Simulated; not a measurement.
**ZnO (P6_3mc): Rh_Zn, q = −1**

How does the lattice of ZnO (P6_3mc) respond to Rh_Zn at charge −1, and which states lie at the filling edge? The model is a cell of 72 host atoms with 1 Zn taken out and 1 Rh put in.

Main program and level: unnamed code; plane-wave PAW DFT, r2SCAN; relaxation and single points of a defect supercell at fixed charge in a uniform background.

## 1. The starting structure

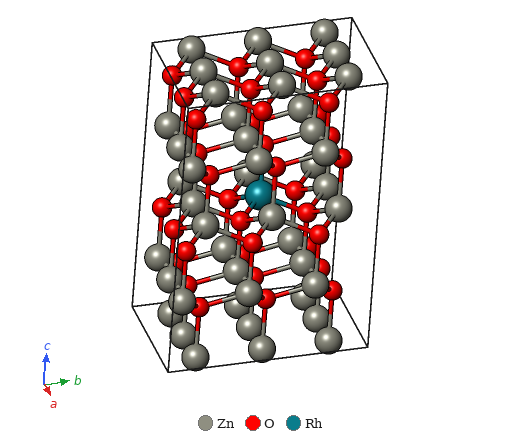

The cell as given, slightly off an axis (zinc grey, oxygen red, rhodium blue). Some periodic images of atoms are drawn too.

The cell holds 72 atoms: 35 Zn, 36 O and 1 Rh. Its edges and angles: a = 9.705 Å, b = 9.705 Å, c = 10.424 Å, α = 90.0°, β = 90.0°, γ = 120.0°. It derives from ZnO (space group P6_3mc). Nearest the centre at fractional (0.444, 0.556, 0.500): Rh38 at 0.00 Å, O11 at 1.97 Å, O43 at 1.97 Å, O35 at 1.97 Å, O40 at 1.98 Å, Zn13 at 3.21 Å, Zn9 at 3.21 Å, Zn41 at 3.21 Å. The cell carries charge −1.

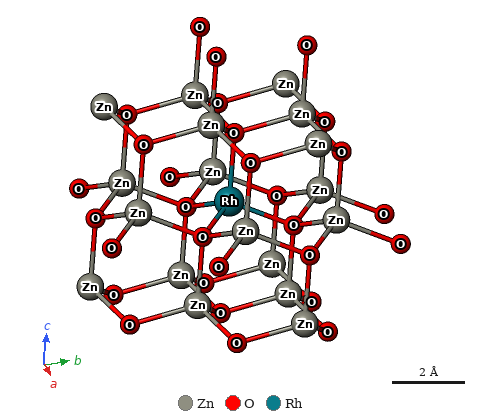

The atoms within 5 Å of the centre.

Known beforehand: the electronic dielectric constant, (5.30, 5.30, 5.34), and the static one, (10.11, 10.11, 10.97), computed on the host (DFPT, PBEsol, on the r2SCAN cell), and a cell off the functional's own equilibrium shifts the ionic part.

The cell's shortest repeat is 9.7 Å.

The run is spin-polarised, with the moment locked to 2 μB.

## 2. Relaxing the atoms, r2SCAN

Each atom starts 0.05 Å or so off its site in a random direction: a symmetric start keeps its symmetry, and would miss off-centre moves and Jahn–Teller distortions. Forces are taken at one point at (¼, ¼, ¼). The cell holds 1 electron more than the neutral one, with a uniform background that keeps it neutral on the whole. The moment is locked at 2 μB to get this spin state; other moments, where tried, are runs of their own.

The input, qm1_M2.relax/input.yaml:

```yaml
crystal:
  lattice:
    - [9.70468608, 0.0, 0.0]
    - [-4.85234304, 8.40450468, 0.0]
    - [0.0, 0.0, 10.4244165]
  atoms:
    - { symbol: Zn, position: [0.22222222, 0.11111111, 0.25020876] }
    - { symbol: Zn, position: [0.11111111, 0.22222222, 0.00020876] }
    - { symbol: O, position: [0.22222222, 0.11111111, 0.43994624] }
    - { symbol: O, position: [0.11111111, 0.22222222, 0.18994624] }
    - { symbol: Zn, position: [0.22222222, 0.11111111, 0.75020876] }
    - { symbol: Zn, position: [0.11111111, 0.22222222, 0.50020876] }
    - { symbol: O, position: [0.22222222, 0.11111111, 0.93994624] }
    - { symbol: O, position: [0.11111111, 0.22222222, 0.68994624] }
    - { symbol: Zn, position: [0.22222222, 0.44444444, 0.25020876] }
    - { symbol: Zn, position: [0.11111111, 0.55555556, 0.00020876] }
    - { symbol: O, position: [0.22222222, 0.44444444, 0.43994624] }
    - { symbol: O, position: [0.11111111, 0.55555556, 0.18994624] }
    - { symbol: Zn, position: [0.22222222, 0.44444444, 0.75020876] }
    - { symbol: Zn, position: [0.11111111, 0.55555556, 0.50020876] }
    - { symbol: O, position: [0.22222222, 0.44444444, 0.93994624] }
    - { symbol: O, position: [0.11111111, 0.55555556, 0.68994624] }
    - { symbol: Zn, position: [0.22222222, 0.77777778, 0.25020876] }
    - { symbol: Zn, position: [0.11111111, 0.88888889, 0.00020876] }
    - { symbol: O, position: [0.22222222, 0.77777778, 0.43994624] }
    - { symbol: O, position: [0.11111111, 0.88888889, 0.18994624] }
    - { symbol: Zn, position: [0.22222222, 0.77777778, 0.75020876] }
    - { symbol: Zn, position: [0.11111111, 0.88888889, 0.50020876] }
    - { symbol: O, position: [0.22222222, 0.77777778, 0.93994624] }
    - { symbol: O, position: [0.11111111, 0.88888889, 0.68994624] }
    - { symbol: Zn, position: [0.55555556, 0.11111111, 0.25020876] }
    - { symbol: Zn, position: [0.44444444, 0.22222222, 0.00020876] }
    - { symbol: O, position: [0.55555556, 0.11111111, 0.43994624] }
    - { symbol: O, position: [0.44444444, 0.22222222, 0.18994624] }
    - { symbol: Zn, position: [0.55555556, 0.11111111, 0.75020876] }
    - { symbol: Zn, position: [0.44444444, 0.22222222, 0.50020876] }
    - { symbol: O, position: [0.55555556, 0.11111111, 0.93994624] }
    - { symbol: O, position: [0.44444444, 0.22222222, 0.68994624] }
    - { symbol: Zn, position: [0.55555556, 0.44444444, 0.25020876] }
    - { symbol: Zn, position: [0.44444444, 0.55555556, 0.00020876] }
    - { symbol: O, position: [0.55555556, 0.44444444, 0.43994624] }
    - { symbol: O, position: [0.44444444, 0.55555556, 0.18994624] }
    - { symbol: Zn, position: [0.55555556, 0.44444444, 0.75020876] }
    - { symbol: Rh, position: [0.44444444, 0.55555556, 0.50020876], spin: 2.0 }
    - { symbol: O, position: [0.55555556, 0.44444444, 0.93994624] }
    - { symbol: O, position: [0.44444444, 0.55555556, 0.68994624] }
    - { symbol: Zn, position: [0.55555556, 0.77777778, 0.25020876] }
    - { symbol: Zn, position: [0.44444444, 0.88888889, 0.00020876] }
    - { symbol: O, position: [0.55555556, 0.77777778, 0.43994624] }
    - { symbol: O, position: [0.44444444, 0.88888889, 0.18994624] }
    - { symbol: Zn, position: [0.55555556, 0.77777778, 0.75020876] }
    - { symbol: Zn, position: [0.44444444, 0.88888889, 0.50020876] }
    - { symbol: O, position: [0.55555556, 0.77777778, 0.93994624] }
    - { symbol: O, position: [0.44444444, 0.88888889, 0.68994624] }
    - { symbol: Zn, position: [0.88888889, 0.11111111, 0.25020876] }
    - { symbol: Zn, position: [0.77777778, 0.22222222, 0.00020876] }
    - { symbol: O, position: [0.88888889, 0.11111111, 0.43994624] }
    - { symbol: O, position: [0.77777778, 0.22222222, 0.18994624] }
    - { symbol: Zn, position: [0.88888889, 0.11111111, 0.75020876] }
    - { symbol: Zn, position: [0.77777778, 0.22222222, 0.50020876] }
    - { symbol: O, position: [0.88888889, 0.11111111, 0.93994624] }
    - { symbol: O, position: [0.77777778, 0.22222222, 0.68994624] }
    - { symbol: Zn, position: [0.88888889, 0.44444444, 0.25020876] }
    - { symbol: Zn, position: [0.77777778, 0.55555556, 0.00020876] }
    - { symbol: O, position: [0.88888889, 0.44444444, 0.43994624] }
    - { symbol: O, position: [0.77777778, 0.55555556, 0.18994624] }
    - { symbol: Zn, position: [0.88888889, 0.44444444, 0.75020876] }
    - { symbol: Zn, position: [0.77777778, 0.55555556, 0.50020876] }
    - { symbol: O, position: [0.88888889, 0.44444444, 0.93994624] }
    - { symbol: O, position: [0.77777778, 0.55555556, 0.68994624] }
    - { symbol: Zn, position: [0.88888889, 0.77777778, 0.25020876] }
    - { symbol: Zn, position: [0.77777778, 0.88888889, 0.00020876] }
    - { symbol: O, position: [0.88888889, 0.77777778, 0.43994624] }
    - { symbol: O, position: [0.77777778, 0.88888889, 0.18994624] }
    - { symbol: Zn, position: [0.88888889, 0.77777778, 0.75020876] }
    - { symbol: Zn, position: [0.77777778, 0.88888889, 0.50020876] }
    - { symbol: O, position: [0.88888889, 0.77777778, 0.93994624] }
    - { symbol: O, position: [0.77777778, 0.88888889, 0.68994624] }
  host:
    repeats: [3, 3, 2]
    atoms:
      - { symbol: Zn, position: [0.66666667, 0.33333333, 0.50041751] }
      - { symbol: Zn, position: [0.33333333, 0.66666667, 0.00041751] }
      - { symbol: O, position: [0.66666667, 0.33333333, 0.87989249] }
      - { symbol: O, position: [0.33333333, 0.66666667, 0.37989249] }
total_charge: -1
basis:
  ecutwfc: 500
  xc_grid: 2
hamiltonian:
  xc: r2scan
  pseudopotentials: { kind: paw, paw: { folder: soft_1 } }
kpoints:
  mp_grid: { grid: [1, 1, 1], shift: [0.25, 0.25, 0.25] }
magnetization:
  spin_polarized: true
  initial_magnetization: 2
  spin_locking: { lock_magnetization: hard }
scf:
  occupations: { method: fixed }
  max_iter: 100
output:
  forces: true
  charged_corrections:
    epsilon: [5.3, 5.3, 5.34]
    static_epsilon: [10.11, 10.11, 10.97]
    defect_position: [0.444444, 0.555556, 0.500209]
relax:
  f_tol: 0.02
  max_steps: 80
  random_displacement: { amplitude: 0.05, seed: 9504 }
checkpoint:
  write: "../qm1_M2.relax.run"
  compress: false
  write_wavefunctions: true
  write_every: 100000
```

Run with:

```console
$ dft run input.yaml --threads 32 --pin off --max-ram 56524MiB --backend cuda --events-out ev --progress --plain --runs-dir out --max-vram 78GiB
```

Output:

```text
Warning: This run holds its total moment fixed (magnetization.spin_locking.lock_magnetization: hard) and mixes its density by anderson or broyden (scf.mixing.algorithm, typed or taken by auto). Slabs  [...]
Engine: dft, aarch64-unknown-linux-gnu
[...]
Pseudopotential: Zn, paw, valence charge 12, recommended cutoff 500 eV (meta_gga), soft_1/Zn.paw
Pseudopotential: O, paw, valence charge 6, recommended cutoff 500 eV (meta_gga), soft_1/O.paw
Pseudopotential: Rh, paw, valence charge 17, recommended cutoff 500 eV (meta_gga), soft_1/Rh.paw
Functional definition: r2SCAN
[...]
Crystal: 72 atoms, lattice volume = 850.248 Å³
Basis set: ecut = 500 eV, 21561 PW (Γ), exchange–correlation on 144×144×160 points (8 copies of the dense FFT grid, shifted against one another)
Bands: 400, of which v1, the nominal top of the filled ones, is band 327 counted from 1 (326 counted from 0)
[...]
spin=Collinear: Resta preconditioning applied to the charge; magnetization (m = ρ↑ − ρ↓) channel mixes plain (no charge-response kernel on spin).
SCF iter   2: F=—  HF=-143299.418675 eV  |F-HF|=—  |Δ(HF+E_count)|=    2.12e1  Δρ=4.42e-2 (↑4.42e-2 ↓4.05e-2)  dr2=5.91e1  dr2_τ=3.05e0  dr2_m=7.62e-1  M=2.000 μB ∫|m|=2.083 μB  β_m=1.20  ethr=3.10e-3 [...]
[...]
SCF 1 converged in 15 iterations: F = -143292.387047 eV  dr2 = 2.71e-6
[...]
SCF 2 converged in 8 iterations: F = -143293.579392 eV  dr2 = 2.60e-5
[...]
SCF 9 converged in 8 iterations: F = -143294.425490 eV  dr2 = 7.87e-6
[...]
SCF 10 converged in 10 iterations: F = -143294.421126 eV  dr2 = 7.47e-7
[...]
SCF 11 converged in 12 iterations: F = -143294.429105 eV  dr2 = 1.45e-8
[...]
SCF 12 converged in 2 iterations: F = -143294.429105 eV  dr2 = 1.09e-8
[...]
```

The job ended after 21 s (1 × NVIDIA GB200 with 32 threads of Arm Neoverse V2, shared host; peak memory 2.5 GiB; 64 s of CPU time).

The steps of the relaxation:

```tsv
step	energy less that of the first step (eV)	largest force component (eV/Å)
1	0.0000	3.0755
2	-1.1923	1.2475
3	-1.7502	0.2058
4	-1.8274	0.3405
5	-1.9304	0.2272
6	-1.9418	0.5370
7	-1.9359	0.4707
8	-2.0298	0.2203
9	-2.0384	0.1118
10	-2.0341	0.2140
11	-2.0421	0.0115
```

Relaxation steps 7, 10 were tried and not accepted.

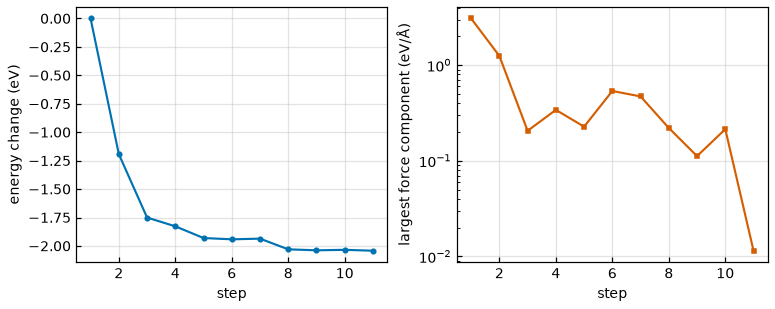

Energy and largest force along the relaxation.

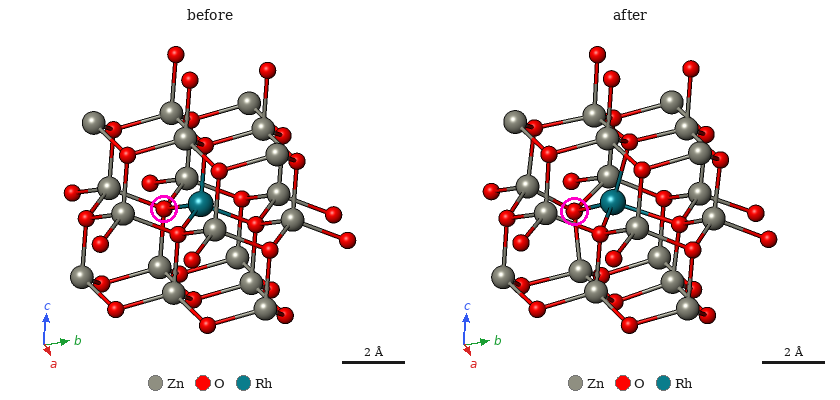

Before and after: the atoms that start within 5 Å of the centre. O11, which moves most, is ringed if it is among them.

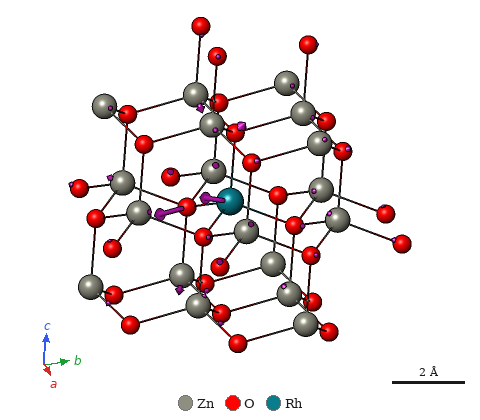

Displacements in the relaxation from the typed sites near the centre, exaggerated, the mean shift taken out; the longest in the cell stands for 0.59 Å.

The atoms that moved most (Å, from the sites as typed, ahead of the random displacement, the mean shift of all atoms taken out):

```tsv
atom	dx	dy	dz	length
O11	-0.464	-0.284	-0.236	0.593
Rh38	-0.464	-0.238	-0.089	0.529
O40	0.101	0.060	0.117	0.166
Zn9	-0.005	-0.009	-0.133	0.133
Zn13	0.074	0.042	-0.101	0.133
Zn6	-0.012	-0.084	0.029	0.089
Zn34	0.018	0.016	-0.079	0.083
Zn14	-0.074	0.022	0.020	0.080
```

The largest force component ends at 0.0115 eV/Å, within the tolerance of 0.02 eV/Å. The energy fell by 2.04 eV, counted from the randomly displaced start.

Neighbours of Rh38 at the end:

```tsv
atom	distance (Å)
O11	2.044
O40	2.275
O43	2.276
O35	2.283
Zn14	2.858
Zn13	2.884
Zn6	2.894
Zn9	2.977
```

## 3. Single point

The relaxed structure is kept and the sampling changed to a 2×2×2 shifted mesh. This run also reports how far each state near the gap is spread, and the spin density at the nuclei.

The sampling is now a 2×2×2 shifted mesh.

The input, qm1_M2.point/input.yaml:

```yaml
crystal:
  checkpoint: "../qm1_M2.relax.run"
  host: checkpoint
total_charge: -1
basis:
  ecutwfc: 500
  xc_grid: 2
hamiltonian:
  xc: r2scan
  pseudopotentials: { kind: paw, paw: { folder: soft_1 } }
kpoints:
  mp_grid: { grid: [2, 2, 2], shift: [0.5, 0.5, 0.5] }
magnetization:
  spin_polarized: true
  initial_magnetization: 2
  spin_locking: { lock_magnetization: hard }
scf:
  occupations: { method: fermi_dirac, width: 0.01 }
  max_iter: 100
output:
  forces: true
  eigenvalues: true
  charged_corrections:
    epsilon: [5.3, 5.3, 5.34]
    static_epsilon: [10.11, 10.11, 10.97]
    defect_position: [0.444444, 0.555556, 0.500209]
  eigenstates: { localisation: true }
  populations: true
  efg: {}
  band_densities: [{ bands: [v1, v1] }, { bands: [c1, c1] }]
  write_density: true
  write_potential: true
  volumetric_format: npy
checkpoint:
  read: "../qm1_M2.relax.run"
  write: "../qm1_M2.point.run"
  compress: false
  write_wavefunctions: false
  write_every: 100000
```

Output:

```text
[...]
crystal.checkpoint: the structure is that of <dir>, a `relax` run, at its step 11: its result, under r2scan at a charge of -1 e; 72 atoms read, 1 with a starting moment; crystal.structure_sha256 for t [...]
Rh: output.efg is read without spin–orbit coupling, which moves field gradients at and beside such atoms by some per cent and up to a factor of two; PAW files take it under magnetization.noncollinear  [...]
[...]
Crystal: 72 atoms, lattice volume = 850.248 Å³
Basis set: ecut = 500 eV, 21561 PW (Γ), exchange–correlation on 144×144×160 points (8 copies of the dense FFT grid, shifted against one another)
Bands: 400, of which v1, the nominal top of the filled ones, is band 327 counted from 1 (326 counted from 0)
[...]
k-points: 4 of 8 (time reversal used)
[...]
SCF 1 converged in 11 iterations: F = -143293.970602 eV  dr2 = 7.20e-8
[...]
SCF converged after 11 iterations
[...]
--- Löwdin populations: 72 sites ---
[...]
spilling = 0.009162 (of n_electrons = 654.000000)
--- Band densities, each state counted as filled ---
[...]
```

The job ended after 10 s (1 × NVIDIA GB200 with 32 threads; peak memory 2.9 GiB; 2.2 min of CPU time).

Under r2SCAN at a 2×2×2 shifted mesh the largest force component on this structure is 0.15 eV/Å, so it isn't at rest in these settings.

From eigenstates.tsv, first k-point; energies on the run's zero. The participation number counts the atoms that a state is spread over, of 72; bands count from 0.

```tsv
spin	band	energy (eV)	occupation	participation	largest share on	share
down	320	6.673	1.00	51.6	O51	0.05
down	321	6.803	1.00	61.6	O51	0.03
down	322	6.851	1.00	62.7	O67	0.03
down	323	8.107	1.00	1.7	Rh38	0.77
down	324	8.141	1.00	1.6	Rh38	0.78
down	325	8.826	1.00	2.8	Rh38	0.59
down	326	9.775	0.00	49.9	Rh38	0.09
down	327	10.115	0.00	2.3	Rh38	0.65
down	328	10.175	0.00	2.3	Rh38	0.65
down	329	10.611	0.00	58.9	Rh38	0.04
down	330	10.657	0.00	56.1	Rh38	0.05
up	322	6.828	1.00	60.6	O72	0.03
up	323	7.506	1.00	1.9	Rh38	0.72
up	324	7.559	1.00	1.9	Rh38	0.72
up	325	7.832	1.00	3.2	Rh38	0.53
up	326	7.894	1.00	3.2	Rh38	0.53
up	327	8.198	1.00	2.9	Rh38	0.57
up	328	9.745	0.00	68.7	Rh38	0.03
up	329	10.579	0.00	61.9	O16	0.02
up	330	10.609	0.00	61.5	Rh38	0.03
up	331	10.872	0.00	68.4	Rh38	0.03
up	332	11.485	0.00	67.5	Rh38	0.02
```

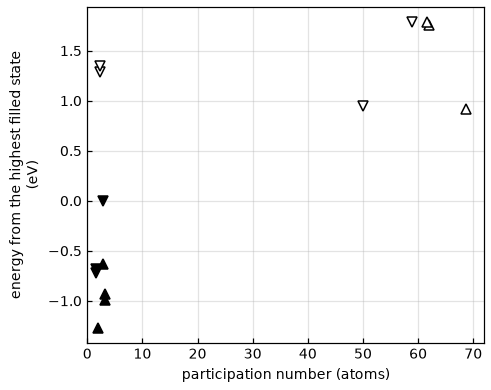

States next to the filling edge at the first k-point: energy against spread. Filled marks are occupied, open marks empty; triangles up and down are the spins.

Under r2SCAN at the first k-point of a 2×2×2 shifted mesh, the highest filled state is spin down, spread over 3 of 72 atoms, and the lowest empty one, 0.92 eV above it, is spin up, spread over 69 of 72 atoms.

The largest moments in the atoms' spheres: Rh38 1.34, O11 0.12, O35 0.07, O43 0.07, O40 0.06, Zn14 0.01 μB.

Isotropic hyperfine couplings from the contact spin densities (Fermi contact term with core polarisation, no dipolar part), the largest:

```tsv
atom	isotope	distance from the centre (Å)	contact spin density (e/Å³)	A (MHz)
Rh38	103Rh	0.53	-7.52	78.8
O35	17O	1.99	0.527	-23.7
O43	17O	2.02	0.478	-21.5
O40	17O	2.10	0.372	-16.7
Zn14	67Zn	3.30	-0.573	-11.9
Zn6	67Zn	3.31	-0.507	-10.5
O11	17O	2.56	0.231	-10.4
Zn9	67Zn	3.32	-0.346	-7.2
O8	17O	3.80	-0.125	5.6
O16	17O	3.80	-0.116	5.2
```

From the caveats of place-levels on the r2SCAN run of this state at a 2×2×2 shifted mesh, each cut to its opening words:

- charge −1 (2 μB): a band-filling correction moves a carrier to the host's band edge, which changes its energy by -0.624 eV
- charge −1 (2 μB): its displacements don't fall off away from the defect: farther atoms stand 0.029 Å off the host's places
- charge −1 (2 μB): flagged: stability check not made

## 4. Outcome

| Item | Value |
| --- | --- |
| charge | −1 |
| total moment | 2.00 μB, locked in the input |
| energy gained in the first finished relaxation of this state as set up | 2.04 eV, from the randomly displaced start |
| largest displacement from the ideal sites | 0.59 Å |
| neighbours of Rh38 | O 2.04, O 2.28, O 2.28, O 2.28, Zn 2.86, Zn 2.88, Zn 2.89 Å |
| move of Rh38 off its site | 0.53 Å |
| highest filled state at the first k-point | spin down, spread over 3 of 72 atoms |
| lowest empty state at the first k-point | 0.92 eV above it, spin up, spread over 69 of 72 atoms |
| largest moment in an atom's sphere | 1.34 μB on Rh38 |

What this shows: At charge −1 the cell relaxes by 2.04 eV from its start (a figure that depends in part on that start) in its first finished relaxation; after the last one (r2SCAN) atoms stand up to 0.59 Å from the ideal sites; at the first k-point the highest filled state is spread over 3 of 72 atoms and the lowest empty one lies 0.92 eV above it. place-levels (r2SCAN) holds charge −1 at 2 μB (lowest) and 0 μB (0.76 eV over the lowest), and puts (0/−1) at 1.73 eV (with band filling) above the valence top, with a gap of 1.23 eV. The energy fell by 2.042 eV from the randomly displaced start; against the sites as typed, O11 ends farthest off, by 0.59 Å, once the mean shift is taken out. Against a neutral run at the same places, place-levels reads the difference in charge as narrow (1.34 Å where it is widest against the cell, wide from 1.46 Å); the carrier so read can be that of either run. Under r2SCAN at a 2×2×2 shifted mesh, the place-levels run that reads this state adds a band-filling term of -0.62 eV, which it does where it finds carriers beyond a band edge of the host. Keep in mind: r2SCAN makes the gap too small and tends to spread out bound carriers; spin–orbit coupling, which can matter with heavy atoms, is left out; force components of up to 0.15 eV/Å remain in a run at the final settings.

[Logs are printed without paths, hosts, clocks, repeated set-up lines and the standing remarks that a program may print on its own settings, such as how far it seeks lower states.]

[Hosts, paths, dates, database ids (printed as entryN), source tags and the programs' standing remarks are cut or masked in the printed files.]

[A defect's name tells the site on which it was built; relaxed atoms can leave that site.]

[For some hosts the program warned that the k-mesh of the response run may be too coarse for force constants and the static dielectric constant; such warnings are not shown here.]
